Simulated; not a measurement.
# CHBGe (singlet): one geometry, many settings

Aim: run CHBGe (singlet) at one geometry under a spread of methods and options, and see what each costs and gives.

Computed with an electronic-structure code, Gaussian basis. Level: the settings change from run to run.

15 further runs of the same task are left out: 6 that didn't finish, 9 set aside as unsound or not needed. Runs told in other sessions of the task aren't counted.

## Step 1: The geometry

The geometry is a PBE0/def2-TZVP stationary point (not a proven minimum). No spin-orbit coupling is included. The filled d shell of Ge may be among the frozen orbitals whatever the setting's name suggests.

4 atoms, charge 0, spin multiplicity 1.

Atoms are counted from 1 here; the program's logs count them from 0.

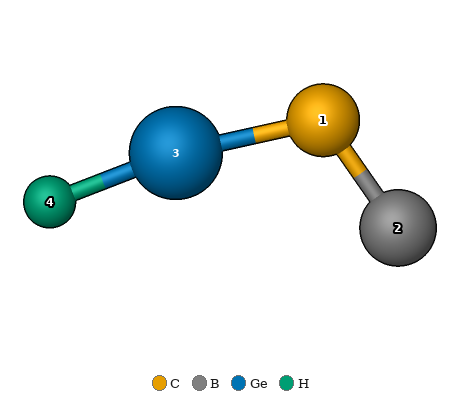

The geometry (carbon amber, boron grey, germanium blue, hydrogen teal); atoms are numbered from 1 in the order of the file.

As a file:

```
atom   x (Å)    y (Å)    z (Å)
  C1  0.0000  -0.5813   1.1200
  B2  0.0000   0.5108   2.1193
 Ge3  0.0000   0.0097  -0.4755
  H4  0.0000   0.7502  -1.8112
```

## Step 2: BCCD(T) on RHF/STO-3G

Input file in.yaml:

```yaml
crystal:
  periodic: [false, false, false]
  atoms:
    - {symbol: C, position_ang: [0.000000, -0.581256, 1.120016]}
    - {symbol: B, position_ang: [0.000000, 0.510830, 2.119260]}
    - {symbol: Ge, position_ang: [0.000000, 0.009671, -0.475467]}
    - {symbol: H, position_ang: [0.000000, 0.750227, -1.811225]}
basis:
  gaussian: {orbitals: STO-3G}
magnetization: {spin_polarized: false}
correlation: {method: bccd_t, electrons: outside_noble_gas}
output: {forces: true}
```

Started as:

```console
$ dft run in.yaml --threads 1 --pin off --events-out ev --progress --plain --max-ram 2393MiB
```

Log (excerpt; [...] marks lines left out):

```text
Functional definition: HF
  name "HF"
  cite "Fock, Z. Phys. 61, 126 (1930) doi:10.1007/BF01340294"
  parent pbe
[...]
325 factors; integrals over basis functions are off by at most 1.1e-4 eV
[...]
mean field -57519.05884495 eV, -2113.7864247334 hartree, gradient 2.7e-6 eV, S^2 0.000000; 4 other end points of the search recorded, 0 dependent functions left out; unrestricted orbitals would lower it
[...]
determinant -57519.05884495 eV, -2113.7864247334 hartree, with singles and doubles -57524.97970756 eV, -2114.0040124210 hartree
determinant -57512.75275496 eV, -2113.5546802007 hartree, with singles and doubles -57518.44594003 eV, -2113.7639008931 hartree
[...]
unrestricted determinant -57520.15072906 eV, -2113.8265507346 hartree, S^2 1.5106
16 core orbitals not correlated, not the lowest: weight in the atoms' cores, before any rotation towards them, 0.851 or more for the frozen orbitals, at most 0.082 for the correlated occupied ones
reference -57519.05884495 eV, -2113.7864247334 hartree; 6, 6 occupied and 7, 7 virtual orbitals, 325 factors
second order -5.19020303 eV of doubles, -0.00000000 eV of singles
cycle   1  -5.91819761 eV  change    2.7e-3 eV  update   4.5e-2
[...]
cycle  14  -5.89976737 eV  change    6.9e-7 eV  update   1.5e-6
perturbative correction -0.28892959 eV, -0.0106179666 hartree
[...]
Total energy: -57525.24754191 eV, -2114.0138551518 hartree
Atom 0 at     0.000000    -0.581256     1.120016 Å, force    -0.000000     1.133689    -4.942212 eV/Å
Atom 1 at     0.000000     0.510830     2.119260 Å, force    -0.000000     0.676724     1.012674 eV/Å
Atom 2 at     0.000000     0.009671    -0.475467 Å, force     0.000000    -1.167736     2.585607 eV/Å
Atom 3 at     0.000000     0.750227    -1.811225 Å, force     0.000000    -0.642677     1.343931 eV/Å
Dipole moment:    -0.000000     0.005879    -0.677282 e Å
```

Wall time 2.7 s (1 thread of Arm Neoverse V1, shared host).

From the report: correlation -6.1887 eV; largest double amplitude 0.14.

## Step 3: MP2 on RHF/6-31G

in.yaml, as its differences from that of step 2:

```diff
@@ -8,5 +8,7 @@
 basis:
-  gaussian: {orbitals: STO-3G}
+  gaussian: {orbitals: 6-31G}
 magnetization: {spin_polarized: false}
-correlation: {method: bccd_t, electrons: outside_noble_gas}
+hamiltonian: {pseudopotentials: {relativity: none}}
+correlation: {method: mp2, electrons: valence}
+accuracy: high
 output: {forces: true}
```

Same command.

Log (excerpt; [...] marks lines left out):

```text
Functional definition: HF
  name "HF"
  cite "Fock, Z. Phys. 61, 126 (1930) doi:10.1007/BF01340294"
  parent pbe
[...]
976 factors; integrals over basis functions are off by at most 4.0e-9 eV
[...]
mean field -58174.36951857 eV, -2137.8686478036 hartree, gradient 2.3e-8 eV, S^2 0.000000; 3 other end points of the search recorded, 0 dependent functions left out; unrestricted orbitals would lower it
11 core orbitals not correlated: weight in the atoms' cores, before any rotation towards them, 1.000 or more for the frozen orbitals, at most 0.000 for the correlated occupied ones
reference -58174.36951857 eV, -2137.8686478036 hartree; 11, 11 occupied and 27, 27 virtual orbitals, 976 factors
second order -10.31637650 eV of doubles, -0.00000000 eV of singles
[...]
Total energy: -58184.68589508 eV, -2138.2477676475 hartree
Atom 0 at     0.000000    -0.581256     1.120016 Å, force     0.000000    -1.006689     0.050911 eV/Å
Atom 1 at     0.000000     0.510830     2.119260 Å, force    -0.000000     0.776481     1.318425 eV/Å
Atom 2 at     0.000000     0.009671    -0.475467 Å, force    -0.000000     0.372596    -1.326313 eV/Å
Atom 3 at     0.000000     0.750227    -1.811225 Å, force    -0.000000    -0.142388    -0.043022 eV/Å
Dipole moment:     0.000000    -0.002225    -1.039508 e Å
```

Run time: 3.5 s. Hardware: 1 thread of Arm Neoverse V1, shared host.

## Step 4: MP2 on UHF/cc-pVDZ

in.yaml, as its differences from that of step 3:

```diff
@@ -8,7 +8,6 @@
 basis:
-  gaussian: {orbitals: 6-31G}
-magnetization: {spin_polarized: false}
-hamiltonian: {pseudopotentials: {relativity: none}}
+  gaussian: {orbitals: cc-pVDZ}
+magnetization: {spin_polarized: true, initial_magnetization: 0}
 correlation: {method: mp2, electrons: valence}
-accuracy: high
+scf: {lower_state_search: off}
 output: {forces: true}
```

Same command.

Log (excerpt; [...] marks lines left out):

```text
Functional definition: HF
  name "HF"
  cite "Fock, Z. Phys. 61, 126 (1930) doi:10.1007/BF01340294"
  parent pbe
[...]
637 factors; integrals over basis functions are off by at most 1.0e-3 eV
[...]
mean field -58184.16851535 eV, -2138.2287542933 hartree, gradient 6.9e-6 eV, S^2 1.046613; 2 other end points of the search recorded, 0 dependent functions left out
11 core orbitals not correlated: weight in the atoms' cores, before any rotation towards them, 1.000 or more for the frozen orbitals, at most 0.000 for the correlated occupied ones
reference -58184.16851535 eV, -2138.2287542933 hartree; 11, 11 occupied and 38, 38 virtual orbitals, 637 factors
second order -7.15521409 eV of doubles, -0.00000000 eV of singles
[...]
WARN: the results are in doubt because the forces break the atoms' symmetry
Total energy: -58191.32372945 eV, -2138.4917035613 hartree
Atom 0 at     0.000000    -0.581256     1.120016 Å, force    -0.317545    -0.235576    -2.069709 eV/Å
Atom 1 at     0.000000     0.510830     2.119260 Å, force     0.048068     0.356491    -0.382828 eV/Å
Atom 2 at     0.000000     0.009671    -0.475467 Å, force     0.555391     0.161572     2.593935 eV/Å
Atom 3 at     0.000000     0.750227    -1.811225 Å, force    -0.285914    -0.282487    -0.141398 eV/Å
Dipole moment:     0.026740     0.058549    -1.695746 e Å
In doubt: the forces break the atoms' symmetry
Checks for a lower state left out: starts, cluster_reference, orbital_swaps, neighbouring_geometries, increment
```

Run time: 6 s. Hardware: 1 thread of Arm Neoverse V1, shared host.

From the report: ⟨S²⟩ of the determinant 1.047 (pure singlet: 0.00). The determinant of MP2 (⟨S²⟩ 1.05) is far from a pure spin state, so its energy mixes those of several spin states; that is harmless only where they are near-degenerate. Mind the lines of doubt at the end of the log.

## Step 5: CCSD on RHF/STO-3G

in.yaml, as its differences from that of step 4:

```diff
@@ -8,6 +8,4 @@
 basis:
-  gaussian: {orbitals: cc-pVDZ}
-magnetization: {spin_polarized: true, initial_magnetization: 0}
-correlation: {method: mp2, electrons: valence}
-scf: {lower_state_search: off}
-output: {forces: true}
+  gaussian: {orbitals: STO-3G}
+magnetization: {spin_polarized: false}
+correlation: {method: ccsd, electrons: outside_noble_gas}
```

Same command.

Log (excerpt; [...] marks lines left out):

```text
Functional definition: HF
  name "HF"
  cite "Fock, Z. Phys. 61, 126 (1930) doi:10.1007/BF01340294"
  parent pbe
[...]
325 factors; integrals over basis functions are off by at most 1.1e-4 eV
[...]
mean field -57519.05884495 eV, -2113.7864247334 hartree, gradient 2.7e-6 eV, S^2 0.000000; 4 other end points of the search recorded, 0 dependent functions left out; unrestricted orbitals would lower it
[...]
determinant -57519.05884495 eV, -2113.7864247334 hartree, with singles and doubles -57524.97970756 eV, -2114.0040124210 hartree
determinant -57512.75275496 eV, -2113.5546802007 hartree, with singles and doubles -57518.44594003 eV, -2113.7639008931 hartree
[...]
unrestricted determinant -57520.15072906 eV, -2113.8265507346 hartree, S^2 1.5106
16 core orbitals not correlated, not the lowest: weight in the atoms' cores, before any rotation towards them, 0.851 or more for the frozen orbitals, at most 0.082 for the correlated occupied ones
reference -57519.05884495 eV, -2113.7864247334 hartree; 6, 6 occupied and 7, 7 virtual orbitals, 325 factors
second order -5.19020303 eV of doubles, -0.00000000 eV of singles
cycle   1  -5.92296402 eV  change   -2.1e-3 eV  update   7.7e-3
[...]
cycle   9  -5.93615256 eV  change    1.4e-5 eV  update   1.3e-5
WARN: the results are in doubt because among natural orbitals full CI differs from the method by -0.142 eV
Total energy: -57524.99499751 eV, -2114.0045743165 hartree
In doubt: among natural orbitals full CI differs from the method by -0.142 eV
```

Wall time 2.3 s (1 thread of Arm Neoverse V1, shared host).

From the report: correlation -5.9362 eV; T1 0.048; largest double amplitude 0.15. Mind the lines of doubt at the end of the log.

## Step 6: All runs side by side

 † marks a result that the program doubts.

```
                level         correlated  functions  energy (eV)   time
BCCD(T) on RHF/STO-3G  outside noble gas         29  -57525.2475  2.7 s
     MP2 on RHF/6-31G            valence         49  -58184.6859  3.5 s
 MP2 on UHF/cc-pVDZ †            valence         60  -58191.3237    6 s
 CCSD on RHF/STO-3G †  outside noble gas         29  -57524.9950  2.3 s
```

## Step 7: Outcome

| quantity | value |
| --- | --- |
| runs | 4 |
| quickest | CCSD on RHF/STO-3G †, 2.3 s |
| slowest | MP2 on UHF/cc-pVDZ †, 6 s |

In words: Total energies in different bases, with other cores or another treatment of relativity can't be set against each other. «valence» and «outside noble gas» are the program's key words; the logs give how many orbitals each freezes, and for Ga to Kr the 3d shell needn't follow the word's plain sense. MP2 on UHF/cc-pVDZ † took 3 times as long as CCSD on RHF/STO-3G †; the jobs differ in more than the method.
